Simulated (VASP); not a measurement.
# Where the states of NiSi lie

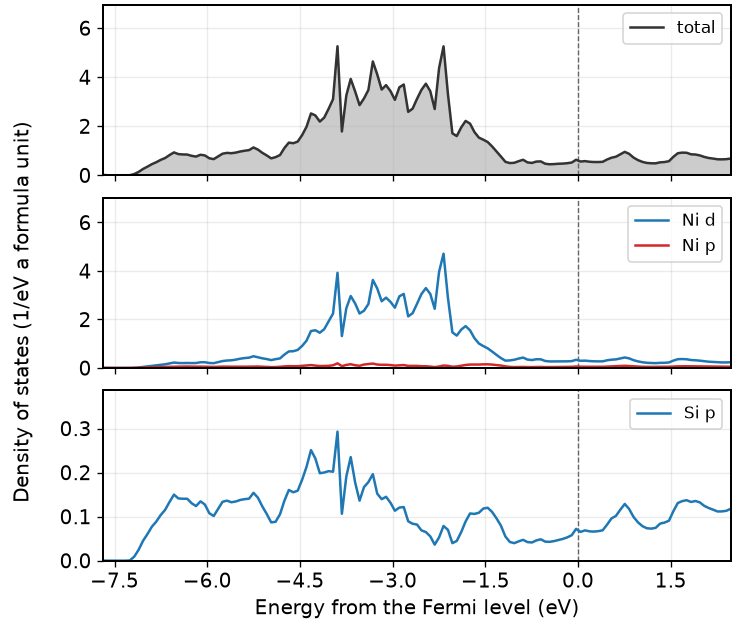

NiSi, orthorhombic, space group Pnma (No. 62); a = 5.142 Å, b = 3.309 Å and c = 5.591 Å. Calculated in VASP with the r²SCAN functional (a plane-wave cutoff of 450 eV and 9 × 14 × 9 k-points). The cell was relaxed with r²SCAN. Zero is the Fermi level.

At the Fermi level there are 0.57 states per eV and formula unit; within 0.3 eV of it the states are mostly Ni d (about 55 %). From about −7.2 eV up to zero the filled states follow one another without a break and hold 12 electrons a formula unit; taken together they are mostly Ni d (about 70 %). The run's other 2 electrons a formula unit lie deeper. Shares are parts of the total, and like the curves by orbital they count only what lies inside spheres round the atoms.

Measured cost: 16 min on 2 MPI ranks of Intel Xeon 6975P-C (Granite Rapids), shared host (VASP, SCF and DOS, r2SCAN, spin-polarised, SiNi, 8 atoms, k-mesh 9×14×9, cutoff 450 eV).
